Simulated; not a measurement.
# MnSi (P2_13): phonons up a ladder of methods, part 2 of 2

Which level is worth its cost for the vibrations of MnSi (P2_13)?

DFT PBEsol, scalar-relativistic, plane waves, PAW (the session's first sound run).

So far, highest optical mode at the zone centre (no LO-TO term) (cm⁻¹): step 5 (phonons at this level, level PBEsol, PAW) 481; step 7 (LDA, PAW, cell volume -2.8 %, other starting moments) 489; step 9 (PBE, PAW, cell volume +3.2 %, other starting moments) 463.

The database entry behind the starting cell differs from later determinations by our own check (0.1 to 0.3 % short, probably kX units), so it need not match the best structure at ambient conditions.

### Step 10. Relaxation at the next level, level PBE+D3(BJ), PAW, dispersion d3bj

PBE is the common GGA; it tends to give cells a little large. A dispersion correction is added, which pulls weakly bound parts together and so changes the cell and the soft modes. The cell is relaxed at this level first, starting from the base cell; the level goes from PBEsol, PAW to PBE+D3(BJ), PAW. More than one thing changes, so a shift can't be laid on one alone.

This step: DFT PBE+D3(BJ), scalar-relativistic, plane waves, PAW.

File input.yaml:

```yaml
crystal:
  lattice:
    - [4.47020341, 0.0, 0.0]
    - [0.0, 4.47020341, 0.0]
    - [0.0, 0.0, 4.47020341]
  atoms:
    - { symbol: Mn, position: [0.1370917753, 0.1370917753, 0.1370917753], spin: 0.98 }
    - { symbol: Mn, position: [0.3629082247, 0.8629082247, 0.6370917753], spin: 0.98 }
    - { symbol: Mn, position: [0.6370917753, 0.3629082247, 0.8629082247], spin: 0.98 }
    - { symbol: Mn, position: [0.8629082247, 0.6370917753, 0.3629082247], spin: 0.98 }
    - { symbol: Si, position: [0.8453578294, 0.8453578294, 0.8453578294] }
    - { symbol: Si, position: [0.6546421706, 0.1546421706, 0.3453578294] }
    - { symbol: Si, position: [0.3453578294, 0.6546421706, 0.1546421706] }
    - { symbol: Si, position: [0.1546421706, 0.3453578294, 0.6546421706] }
kpoints:
  mp_grid: { grid: [8, 8, 8] }
hamiltonian:
  xc: pbe
  dispersion: d3bj
scf:
  occupations: { method: gaussian, width: 0.15 }
output:
  forces: true
  stress: true
  eigenvalues: true
  populations: true
magnetization:
  spin_polarized: true
relax:
  adjacent_minimum: "off"
  f_tol: 0.001
  max_steps: 60
  cell: { stress_tol: 0.01 }
```

On the command line:

```console
> dft run input.yaml --threads 16 --pin off --max-ram 61440MiB --backend cuda --events-out ev --progress --plain --runs-dir out
```

Run time: 4.1 s. Hardware: 1 × NVIDIA GB200 with 16 threads of Arm Neoverse V2, shared host; peak memory 1.1 GiB.

Little changed from the start: no atom moved by 0.005 Å and no cell edge by 0.1 %.

The volume is 11.17 Å³/atom, +0.1 % against the base level.

### Step 11. Phonons at this level, level PBE+D3(BJ), PAW, dispersion d3bj

File input.yaml:

```yaml
crystal:
  lattice:
    - [4.4712241558, 0.0, 0.0]
    - [0.0, 4.4712241558, 0.0]
    - [0.0, 0.0, 4.4712241558]
  atoms:
    - { symbol: Mn, position: [0.1373173882, 0.1373173882, 0.1373173882], spin: 1.02 }
    - { symbol: Mn, position: [0.3626826118, 0.8626826118, 0.6373173882], spin: 1.02 }
    - { symbol: Mn, position: [0.6373173882, 0.3626826118, 0.8626826118], spin: 1.02 }
    - { symbol: Mn, position: [0.8626826118, 0.6373173882, 0.3626826118], spin: 1.02 }
    - { symbol: Si, position: [0.8455373294, 0.8455373294, 0.8455373294] }
    - { symbol: Si, position: [0.6544626706, 0.1544626706, 0.3455373294] }
    - { symbol: Si, position: [0.3455373294, 0.6544626706, 0.1544626706] }
    - { symbol: Si, position: [0.1544626706, 0.3455373294, 0.6544626706] }
kpoints:
  mp_grid: { grid: [8, 8, 8] }
hamiltonian:
  xc: pbe
  dispersion: d3bj
scf:
  occupations: { method: gaussian, width: 0.15 }
output:
  eigenvalues: true
  populations: true
magnetization:
  spin_polarized: true
phonons:
  method: dfpt
```

Wall time 8.6 s (1 × NVIDIA GB200 with 16 threads); peak memory 3.8 GiB; 44 s of CPU time.

The highest optical mode at the zone centre (no LO-TO term) is 485.6 cm⁻¹, +5.0 cm⁻¹ against the base run, at a volume +0.1 % from the base. Acoustic zeros apart, the lowest mode solved is real, 216 cm⁻¹.

### Step 12. Side by side

Times are for 1 × NVIDIA GB200 with 16 threads of Arm Neoverse V2, shared host. The series side by side:

| no. | level | highest optical mode at the zone centre (no LO-TO term) (cm⁻¹) | volume per atom (Å³) | lowest optical zone-centre mode (cm⁻¹) | time | memory (GiB) |
| --- | --- | --- | --- | --- | --- | --- |
| 1 | PBEsol, PAW | 480.5 | 11.17 | 214.6 | 9 s | 3.7 |
| 2 | LDA, PAW | 489.1 | 10.85 | 212 | 8.7 s | 3.5 |
| 3 | PBE, PAW | 462.7 | 11.52 | 209.2 | 10 s | 3.7 |
| 4 | PBE+D3(BJ), PAW | 485.6 | 11.17 | 216.1 | 8.6 s | 3.8 |

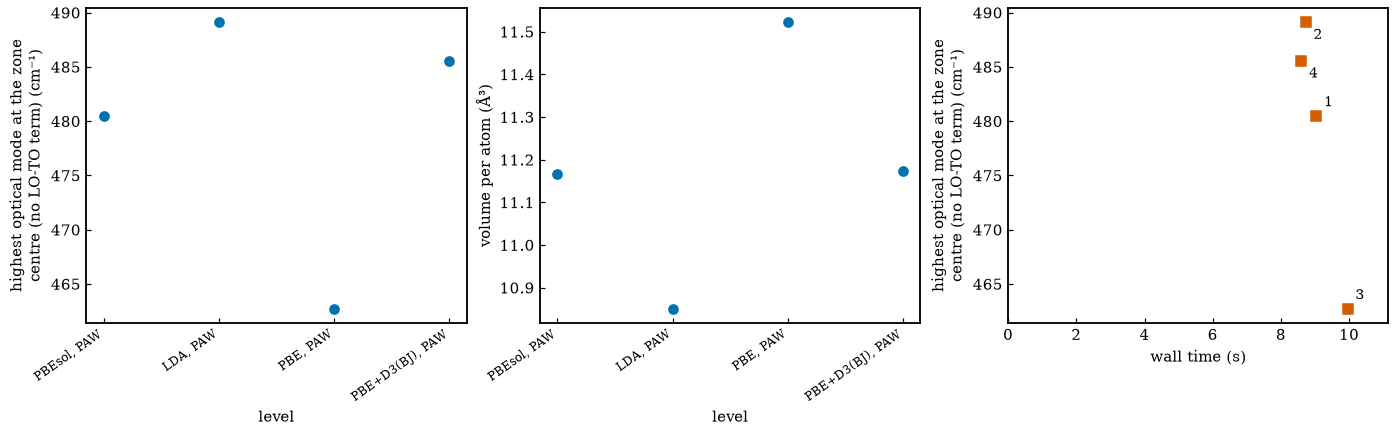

The series as plots; the last panel sets the first result against cost, with the runs numbered as in the table.

### Step 13. The ladder

All rungs together, with their cost.

Cost is the CPU time of the rung's last relaxation and its phonon run, without the time of the graphics card. Ladder, by row:

| level | volume (Å³/atom) | gap on mesh (eV) | highest optical mode at Γ (cm⁻¹) | lowest solved mode, acoustic zeros apart (cm⁻¹) | highest frequency (cm⁻¹) | zero-point energy (eV/cell) | mean ε∞ | core-minutes |
| --- | --- | --- | --- | --- | --- | --- | --- | --- |
| PBEsol, PAW | 11.17 | 0 | 480.5 | 214.6 | – | – | – | 1 |
| LDA, PAW | 10.85 | 0 | 489.1 | 212 | – | – | – | 1.2 |
| PBE, PAW | 11.52 | 0 | 462.7 | 209.2 | – | – | – | 1.2 |
| PBE+D3(BJ), PAW | 11.17 | 0 | 485.6 | 216.1 | – | – | – | 1 |

### Step 14. Summary of results

| Quantity | Value |
| --- | --- |
| highest optical mode at the zone centre (no LO-TO term), PBEsol, PAW | 481 cm⁻¹ |
| highest optical mode at the zone centre (no LO-TO term), LDA, PAW | 489 cm⁻¹ |
| highest optical mode at the zone centre (no LO-TO term), PBE, PAW | 463 cm⁻¹ |
| highest optical mode at the zone centre (no LO-TO term), PBE+D3(BJ), PAW | 486 cm⁻¹ |

Across the rungs the highest optical mode at the zone centre (no LO-TO term) spans 463 cm⁻¹ (PBE, PAW) to 489 cm⁻¹ (LDA, PAW), a spread of 5.5 % of the base value, while the cell spans 10.85 (LDA, PAW) to 11.52 Å³/atom (PBE, PAW). The lowest optical mode at Γ spans 209 cm⁻¹ (PBE, PAW) to 216 cm⁻¹ (PBE+D3(BJ), PAW). The ferromagnetic order comes from parallel starting moments and need not be the ground state. With no gap, or one that is small against the smearing, the frequencies hang on the k mesh and the smearing, most of all near Kohn anomalies. In the phonons the program treats the change of the C6 weights of the dispersion term with coordination only in part. These are harmonic frequencies at zero temperature: anharmonic shifts, linewidths and thermal expansion are left out.

Calculation against experiment:

| quantity | measured | PBEsol, PAW | LDA, PAW | PBE, PAW | PBE+D3(BJ), PAW |
| --- | --- | --- | --- | --- | --- |
| Raman mode, E (lower) (cm⁻¹) | 196.9 | 215 (+9.0 %) | 212 (+7.7 %) | 209 (+6.3 %) | 216 (+9.7 %) |
| Raman mode, E (upper) (cm⁻¹) | 323.4 | 347 (+7.3 %) | 355 (+9.8 %) | 333 (+3.1 %) | 351 (+8.7 %) |

Measured values from arxiv:1401.2003 (2014).

**Verdict.** For the Raman mode, of the levels listed nearest comes PBE, PAW (+6.3 %) and farthest PBE+D3(BJ), PAW (+9.7 %). For the Raman mode, of the levels listed nearest comes PBE, PAW (+3.1 %) and farthest LDA, PAW (+9.8 %). 5 further measured lines are left out: they lack a usable label, or no computed mode of their label or degeneracy could be paired (by label, or within 15 % without labels). The magnetic state of these runs (an ordered one) need not be that of the sample, so the match is not graded. For Raman mode the calculation has a static lattice, without zero-point motion or thermal expansion (measured at up to 17 K).

[Logs are printed without paths, hosts, clocks, repeated set-up lines and the standing remarks that a program may print on its own settings, such as how far it seeks lower states.]

[Hosts, paths, dates, database ids (printed as entryN), source tags and the programs' standing remarks are cut or masked in the printed files.]
